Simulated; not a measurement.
# Structure of CuIr₂S₄

Cuproiridsite (CuIr₂S₄) in the cubic space group Fd3̄m, with a = 9.782 Å. This is the relaxed structure, by PBEsol.

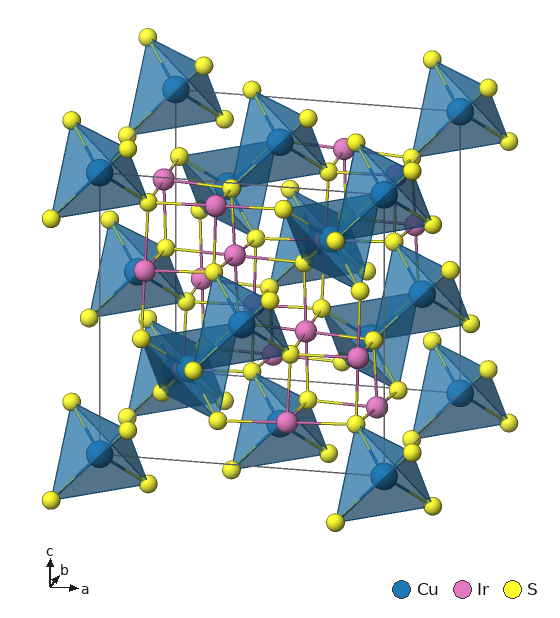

The Cu atoms sit inside the shaded polyhedra. The frame is the conventional cell. Atoms beyond the cell are drawn where they complete the neighbours of those inside.

Each Cu has four S neighbours, 2.28 Å away, at the corners of a regular tetrahedron. Around each Ir lie six S, at the corners of an octahedron, 2.35 Å away. No two CuS₄ tetrahedra have an atom in common. The IrS₆ octahedra share edges with one another. Each S is bound to one Cu and three Ir. Taken together, the bonds run through the whole crystal in three dimensions.

The conventional cell holds 8 formula units in 936.0 Å³, which makes a density of 8.18 g/cm³.

Cost of the run (cell relaxation, PBEsol, CuIr2S4, 14 atoms, k-mesh 10×10×10, cutoff 420 eV): 2.2 min of wall time on 8 threads of Arm Neoverse V2, shared host.
